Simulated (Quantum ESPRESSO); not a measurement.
## Angle-resolved view of monolayer SnO

Wanted: the bands by layer, the work function or ionisation potential, and valence spectra of monolayer SnO.

Program: Quantum ESPRESSO 7.5. Level of theory: DFT, PBEsol, plane waves, ultrasoft GBRV pseudopotentials, scalar-relativistic, in the first sound run; inputs show where later runs differ. Results are calculated unless marked as measured.

### Step 1. Starting point

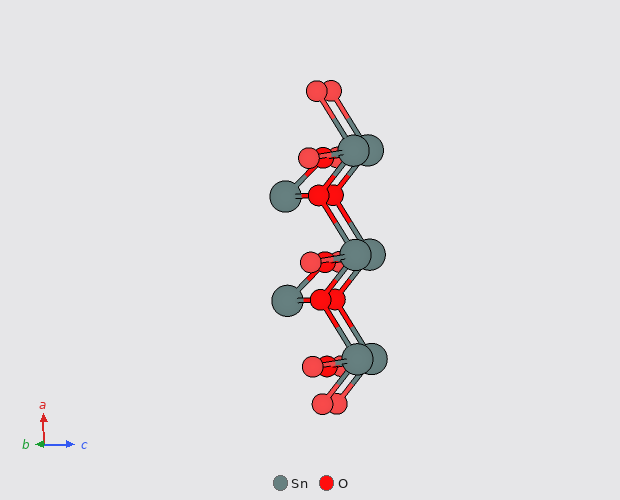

Start, viewed from the side, with the c axis across the page; tin teal, oxygen red. 2×1×1 cells are drawn. Some periodic images of atoms are drawn too.

The cell holds 4 atoms: 2 Sn and 2 O. Cell: a = 3.799 Å, b = 3.799 Å, c = 17.736 Å, α = 90.0°, β = 90.0°, γ = 82.3°. It derives from SnO. How the cell was made: sheets cut from a layered crystal; 1 sheet. Regions: L1, 1 atom (1 Sn); L2, 2 atoms (2 O); L3, 1 atom (1 Sn). Vacuum lies along c.

### Step 2. Relaxing the atoms

Levels and vacuum steps follow bond lengths, so the atoms are relaxed first. A dispersion term is on.

relax.in reads:

```
&control
  calculation = 'relax'
  prefix = 'pes'
  outdir = './tmp'
  pseudo_dir = './pp'
  tprnfor = .true.
  nstep = 45
  forc_conv_thr = 0.00117
/
&system
  ibrav = 0
  nat = 4
  ntyp = 2
  ecutwfc = 40.0
  ecutrho = 200.0
  occupations = 'smearing'
  nbnd = 28
  smearing = 'fd'
  degauss = 0.00147
  vdw_corr = 'dft-d3'
  dftd3_version = 4
/
&electrons
  conv_thr = 2.4e-08
  mixing_beta = 0.3
  electron_maxstep = 120
  mixing_mode = 'local-TF'
/
&ions
/
ATOMIC_SPECIES
Sn 118.7100 sn_pbesol_v1.4.uspp.F.UPF
O 15.9990 o_pbesol_v1.2.uspp.F.UPF
CELL_PARAMETERS angstrom
 3.798631332 -0.000000000 0.000000000
 0.507972433 3.764513781 0.000000000
 0.000000000 0.000000000 17.735520000
ATOMIC_POSITIONS crystal
Sn 0.000000000 0.000000000 0.577119814
O 0.930000000 0.570000000 0.501880971
O 0.570000000 0.930000000 0.501880971
Sn 0.559000000 0.559000000 0.422880186
K_POINTS automatic
6 6 1 0 0 0
```

Launch:

```bash
> OMP_NUM_THREADS=1 mpirun -n 4 pw.x -nk 4 -in relax.in > relax.out
```

The log of the run:

```text
Program PWSCF v.7.5 starts

     This program is part of the open-source Quantum ESPRESSO suite
     for quantum simulation of materials; please cite
         "P. Giannozzi et al., J. Phys.:Condens. Matter 21 395502 (2009);
         "P. Giannozzi et al., J. Phys.:Condens. Matter 29 465901 (2017);
         "P. Giannozzi et al., J. Chem. Phys. 152 154105 (2020);
          URL
     in publications or presentations arising from this work. More details at

     Parallel version (MPI & OpenMP), running on       4 processor cores
     Number of MPI processes:                 4
     Threads/MPI process:                     1

     MPI processes distributed on     1 nodes
     63220 MiB available memory on the printing compute node when the environment starts

     Current dimensions of program PWSCF are:
     Max number of different atomic species (ntypx) = 10
     Max number of k-points (npk) =  40000
     Max angular momentum in pseudopotentials (lmaxx) =  4

     K-points division:     npool     =       4
     Subspace diagonalization in iterative solution of the eigenvalue problem:
     a serial algorithm will be used

     G-vector sticks info
     --------------------
     sticks:   dense  smooth     PW     G-vecs:    dense   smooth      PW
     Sum         817     651    189                81699    58509    9477

     Using Slab Decomposition

     bravais-lattice index     =            0
     lattice parameter (alat)  =       7.1784  a.u.
     unit-cell volume          =    1711.4987 (a.u.)^3
     number of atoms/cell      =            4
     number of atomic types    =            2
     number of electrons       =        40.00
     number of Kohn-Sham states=           28
     kinetic-energy cutoff     =      40.0000  Ry
     charge density cutoff     =     200.0000  Ry
     scf convergence threshold =      2.4E-08
     mixing beta               =       0.3000
     number of iterations used =            8  local-TF  mixing
     energy convergence thresh.=      1.0E-04
     force convergence thresh. =      1.2E-03
     Exchange-correlation= SLA  PW   PSX  PSC
                           (   1   4  10   8   0   0   0)
     nstep                     =           45

     celldm(1)=   7.178373  celldm(2)=   0.000000  celldm(3)=   0.000000
     celldm(4)=   0.000000  celldm(5)=   0.000000  celldm(6)=   0.000000

     crystal axes: (cart. coord. in units of alat)
               a(1) = (   1.000000  -0.000000   0.000000 )
               a(2) = (   0.133725   0.991018   0.000000 )
               a(3) = (   0.000000   0.000000   4.668924 )

     reciprocal axes: (cart. coord. in units 2 pi/alat)
               b(1) = (  1.000000 -0.134937  0.000000 )
               b(2) = (  0.000000  1.009063 -0.000000 )
               b(3) = ( -0.000000  0.000000  0.214182 )

     PseudoPot. # 1 for Sn read from file:
     ./pp/sn_pbesol_v1.4.uspp.F.UPF
     Pseudo is Ultrasoft + core correction, Zval = 14.0
     Generated by new atomic code, or converted to UPF format
     Using radial grid of  891 points,  6 beta functions with:
                l(1) =   0
                l(2) =   0
                l(3) =   1
                l(4) =   1
                l(5) =   2
                l(6) =   2
     Q(r) pseudized with  8 coefficients,  rinner =    1.350   1.350   1.350
                                                       1.350   1.350

     PseudoPot. # 2 for O  read from file:
     ./pp/o_pbesol_v1.2.uspp.F.UPF
     Pseudo is Ultrasoft + core correction, Zval =  6.0
     Generated by new atomic code, or converted to UPF format
     Using radial grid of  737 points,  5 beta functions with:
                l(1) =   0
                l(2) =   0
                l(3) =   1
                l(4) =   1
                l(5) =   2
     Q(r) pseudized with  8 coefficients,  rinner =    0.900   0.900   0.900
                                                       0.900   0.900

     atomic species   valence    mass     pseudopotential
     Sn               14.00   118.71000     Sn( 1.00)
     O                 6.00    15.99900     O ( 1.00)

     No symmetry found

   Cartesian axes

     site n.     atom                  positions (alat units)
         1        Sn     tau(   1) = (   0.0000000   0.0000000   2.6945284  )
         2        O      tau(   2) = (   1.0062233   0.5648805   2.3432440  )
         3        O      tau(   3) = (   0.6943644   0.9216472   2.3432440  )
         4        Sn     tau(   4) = (   0.6337523   0.5539793   1.9743953  )

     --------------------------------------------
     DFT-D3 Dispersion Correction (3-body terms):
     --------------------------------------------
       Reference C6 values for interpolation:

         atom   Coordination number   C6
         O          0.000            31.01
         O          0.993            25.63
         O          1.989            20.74
         Sn         0.000          1255.14
         Sn         0.951          1084.09
         Sn         1.950          1010.83
         Sn         2.926           818.29
         Sn         3.912           672.20

       Values used:

         atom   Coordination number  R0_AB[au]  C6      C8
         Sn         3.993            3.957    673.66  84551.38
         O          2.879            2.345     20.74    418.58
         O          2.879            2.345     20.74    418.58
         Sn         3.498            3.957    721.12  90508.14

         Molecular C6 ( Ry / a.u.^6 ) =      3762.50

     number of k points=    20  Fermi-Dirac smearing, width (Ry)=  0.0015
                       cart. coord. in units 2pi/alat
        k(    1) = (   0.0000000   0.0000000   0.0000000), wk =   0.0555556
        k(    2) = (   0.0000000   0.1681772   0.0000000), wk =   0.1111111
        k(    3) = (   0.0000000   0.3363543   0.0000000), wk =   0.1111111
        k(    4) = (   0.0000000  -0.5045315   0.0000000), wk =   0.0555556
        k(    5) = (   0.1666667  -0.0224895   0.0000000), wk =   0.1111111
        k(    6) = (   0.1666667   0.1456876   0.0000000), wk =   0.1111111
        k(    7) = (   0.1666667   0.3138648   0.0000000), wk =   0.1111111
        k(    8) = (   0.1666667  -0.5270210   0.0000000), wk =   0.1111111
        k(    9) = (   0.1666667  -0.3588438   0.0000000), wk =   0.1111111
        k(   10) = (   0.1666667  -0.1906667   0.0000000), wk =   0.1111111
        k(   11) = (   0.3333333  -0.0449790   0.0000000), wk =   0.1111111
        k(   12) = (   0.3333333   0.1231981   0.0000000), wk =   0.1111111
        k(   13) = (   0.3333333   0.2913753   0.0000000), wk =   0.1111111
[...]
Sn               0.5246924123        0.5246924059        0.4358406039

     XML data file
     NEW-OLD atomic charge density approx. for the potential

[...]
per-process dynamical memory:   102.3 Mb

     Self-consistent Calculation

[...]
End of self-consistent calculation

[...]
k = 0.1667 0.1457 0.0000 (  7325 PWs)   bands (ev):

[...]
k = 0.1667 0.3139 0.0000 (  7332 PWs)   bands (ev):

[...]
k = 0.1667-0.3588 0.0000 (  7287 PWs)   bands (ev):

[...]
k = 0.1667-0.1907 0.0000 (  7295 PWs)   bands (ev):

[...]
k = 0.3333-0.0450 0.0000 (  7322 PWs)   bands (ev):

[...]
k = 0.3333 0.1232 0.0000 (  7332 PWs)   bands (ev):

[...]
k = 0.3333 0.2914 0.0000 (  7291 PWs)   bands (ev):

[...]
k = 0.3333-0.5495 0.0000 (  7328 PWs)   bands (ev):

[...]
k = 0.3333-0.3813 0.0000 (  7296 PWs)   bands (ev):

[...]
k = 0.3333-0.2132 0.0000 (  7287 PWs)   bands (ev):

[...]
k =-0.5000 0.0675 0.0000 (  7308 PWs)   bands (ev):

[...]
k =-0.5000 0.2356 0.0000 (  7307 PWs)   bands (ev):

[...]
4.7479   5.0482   6.2689   6.4589

          k =-0.5000 0.4038 0.0000 (  7328 PWs)   bands (ev):

[...]
5.2676   5.4757   6.0160   6.1557

          k =-0.5000-0.4371 0.0000 (  7304 PWs)   bands (ev):

[...]
4.8364   5.1475   5.8475   6.0898

     the Fermi energy is    -0.5452 ev

!    total energy              =    -382.35243936 Ry
[...]
smearing contrib. (-TS)   =       0.00000000 Ry
     internal energy E=F+TS    =    -382.35243936 Ry

     The total energy is F=E-TS. E is the sum of the following terms:
     one-electron contribution =   -1512.13115376 Ry
     hartree contribution      =     769.91179036 Ry
     xc contribution           =     -99.56491132 Ry
     ewald contribution        =     459.46418075 Ry
     DFT-D3 Dispersion         =      -0.03234538 Ry

     convergence has been achieved in   9 iterations

[...]
Forces acting on atoms (cartesian axes, Ry/au):

     atom    1 type  1   force =     0.00468095    0.00409156    0.00513694
     atom    2 type  2   force =     0.00621771   -0.00298552    0.00590243
     atom    3 type  2   force =    -0.00212743    0.00656142    0.00590276
     atom    4 type  1   force =    -0.00877123   -0.00766746   -0.01694213

     Total force =     0.025547     Total SCF correction =     0.000237
     Energy error            =      1.0E-03 Ry
     Gradient error          =      1.7E-02 Ry/Bohr

     number of scf cycles    =   8
     number of bfgs steps    =   7

     energy             old  =    -382.3514010222 Ry
     energy             new  =    -382.3524393607 Ry

     CASE: energy            _new < energy            _old

     new trust radius        =       0.0609707891 bohr
     new conv_thr            =       0.0000000025 Ry

ATOMIC_POSITIONS (crystal)
Sn               0.0091746949        0.0091747623        0.5667709212
O                1.0142971574        0.5162144523        0.5008491691
O                0.5162144825        1.0142971613        0.5008490989
Sn               0.5193136651        0.5193136242        0.4352927528

     XML data file
     NEW-OLD atomic charge density approx. for the potential

[...]
per-process dynamical memory:   102.3 Mb

     Self-consistent Calculation

[...]
total energy              =    -382.35323301 Ry
     estimated scf accuracy    <       0.00001201 Ry

     iteration #  4     ecut=    40.00 Ry     beta= 0.30
     Davidson diagonalization with overlap
     ethr =  3.00E-08,  avg # of iterations =  2.0

     negative rho (up, down):  3.126E-04 0.000E+00

     total cpu time spent up to now is      207.3 secs

     total energy              =    -382.35323526 Ry
     estimated scf accuracy    <       0.00000269 Ry

     iteration #  5     ecut=    40.00 Ry     beta= 0.30
     Davidson diagonalization with overlap
     ethr =  6.72E-09,  avg # of iterations =  2.1

     negative rho (up, down):  2.913E-04 0.000E+00

     total cpu time spent up to now is      208.9 secs

     total energy              =    -382.35323531 Ry
     estimated scf accuracy    <       0.00000174 Ry

     iteration #  6     ecut=    40.00 Ry     beta= 0.30
     Davidson diagonalization with overlap
     ethr =  4.34E-09,  avg # of iterations =  2.0

     negative rho (up, down):  2.810E-04 0.000E+00

     total cpu time spent up to now is      210.5 secs

     total energy              =    -382.35323554 Ry
     estimated scf accuracy    <       0.00000040 Ry

     iteration #  7     ecut=    40.00 Ry     beta= 0.30
     Davidson diagonalization with overlap
     ethr =  1.01E-09,  avg # of iterations =  2.2

     negative rho (up, down):  2.499E-04 0.000E+00

     total cpu time spent up to now is      212.2 secs

     total energy              =    -382.35323561 Ry
     estimated scf accuracy    <       0.00000023 Ry

     iteration #  8     ecut=    40.00 Ry     beta= 0.30
     Davidson diagonalization with overlap
     ethr =  5.86E-10,  avg # of iterations =  2.0

     negative rho (up, down):  2.397E-04 0.000E+00

     total cpu time spent up to now is      213.8 secs

     total energy              =    -382.35323572 Ry
     estimated scf accuracy    <       0.00000002 Ry

     iteration #  9     ecut=    40.00 Ry     beta= 0.30
     Davidson diagonalization with overlap
     ethr =  5.47E-11,  avg # of iterations =  4.0

     negative rho (up, down):  2.328E-04 0.000E+00

     total cpu time spent up to now is      215.7 secs

     total energy              =    -382.35323576 Ry
     estimated scf accuracy    <       0.00000001 Ry

     iteration # 10     ecut=    40.00 Ry     beta= 0.30
     Davidson diagonalization with overlap
     ethr =  2.81E-11,  avg # of iterations =  2.0

     negative rho (up, down):  2.259E-04 0.000E+00

     total cpu time spent up to now is      217.3 secs

     total energy              =    -382.35323578 Ry
     estimated scf accuracy    <          2.6E-09 Ry

     iteration # 11     ecut=    40.00 Ry     beta= 0.30
     Davidson diagonalization with overlap
     ethr =  6.44E-12,  avg # of iterations =  2.2

     negative rho (up, down):  2.244E-04 0.000E+00

     total cpu time spent up to now is      218.7 secs

     End of self-consistent calculation

          k = 0.0000 0.0000 0.0000 (  7313 PWs)   bands (ev):

[...]
3.8731   4.5244   4.8804   5.7342

          k = 0.0000 0.1682 0.0000 (  7316 PWs)   bands (ev):

[...]
4.1770   4.4974   4.5751   5.2598

          k = 0.0000 0.3364 0.0000 (  7322 PWs)   bands (ev):

[...]
4.8111   5.0162   5.0782   5.9945

          k = 0.0000-0.5045 0.0000 (  7308 PWs)   bands (ev):

   -22.0441 -22.0302 -21.7258 -21.7207 -21.6930 -21.6814 -21.6373 -21.6157
   -21.5996 -21.5808 -18.8788 -18.7744  -7.8391  -7.6993  -5.5057  -5.4855
    -4.8947  -4.8162  -2.1064  -2.0518   1.5557   1.6053   4.2151   4.2830
     5.5181   5.5920   6.1157   6.1383

          k = 0.1667-0.0225 0.0000 (  7316 PWs)   bands (ev):

   -22.1251 -21.7701 -21.7481 -21.7111 -21.6949 -21.6770 -21.6548 -21.6223
   -21.6119 -21.5981 -20.1329 -17.7098  -8.5798  -6.4389  -6.2429  -5.8128
    -4.0489  -3.9116  -2.6142  -1.5740   1.9855   2.1208   2.9874   3.9113
     4.1770   4.4974   4.5751   5.2598

          k = 0.1667 0.1457 0.0000 (  7325 PWs)   bands (ev):

   -22.1067 -21.8450 -21.7510 -21.7156 -21.7026 -21.6726 -21.6383 -21.6139
   -21.6126 -21.5943 -19.9638 -17.7528  -8.5541  -6.8009  -6.7324  -5.6595
    -4.1465  -3.6879  -2.1979  -1.6356   2.4475   2.5
```

The job ended after 5.4 min (4 MPI ranks of Arm Neoverse V2, shared host; 22 min of CPU time).

Step by step:

```tsv
step	energy less that of the first step (eV)	largest force (eV/Å)
1	0.0000	9.0425
2	-2.3633	3.3396
3	-3.2245	2.0480
4	-3.3968	1.0769
5	-3.4364	0.6847
6	-3.4711	0.6168
7	-3.4960	0.6831
8	-3.5101	0.5286
9	-3.5210	0.2250
10	-3.5250	0.1347
11	-3.5260	0.0901
12	-3.5263	0.0666
13	-3.5267	0.0510
14	-3.5270	0.0374
15	-3.5271	0.0232
```

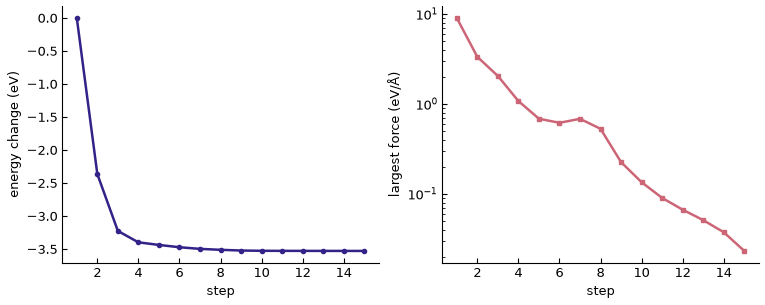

Energy and largest force along the relaxation.

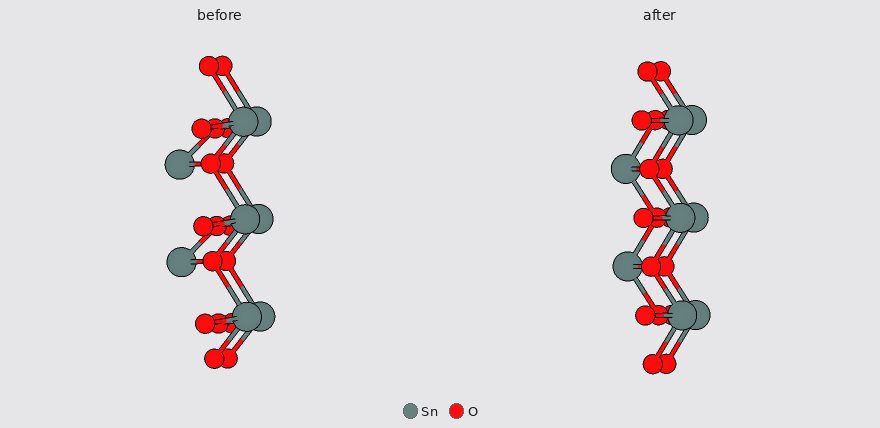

Before and after, at one scale.

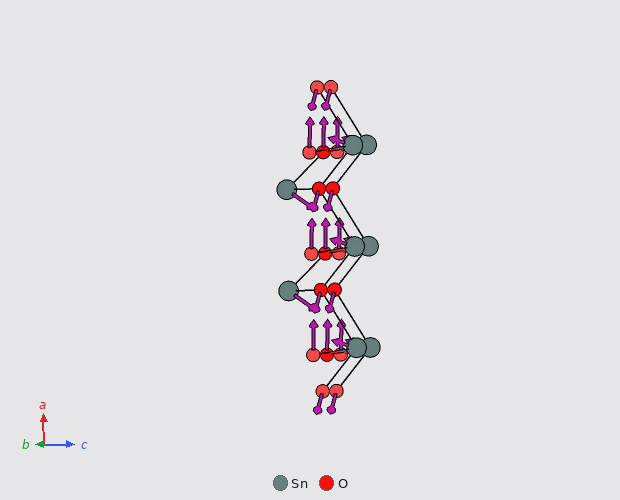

Displacements in the relaxation, exaggerated; the longest in the cell stands for 0.36 Å. 2×1×1 cells are drawn. Some periodic images of atoms are drawn too.

The atoms that moved most (Å):

```tsv
atom	dx	dy	dz	length
O2	0.294	-0.209	-0.017	0.361
O3	-0.167	0.319	-0.017	0.361
Sn4	-0.190	-0.166	0.211	0.330
Sn1	0.064	0.056	-0.177	0.196
```

This step gave:

```yaml
free_energy: -5202.1870 eV
fermi_energy: -0.5229 eV
gap_on_the_k_mesh: 2.537 eV
```

The relaxation ends 882 meV an atom lower, with a largest force of 0.023 eV/Å.

(Part 1 of 6 ends here.)

[Logs are printed without paths, hosts, clocks, repeated set-up lines and the standing remarks that a program may print on its own settings, such as how far it seeks lower states.]

[Hosts, paths, dates, database ids (printed as entryN), source tags and the programs' standing remarks are cut or masked in the printed files.]

[Maps of the electrostatic potential energy from the unnamed code leave out the sawtooth potential of an applied field or a dipole correction, so their vacuum need not be flat; work functions include it.]
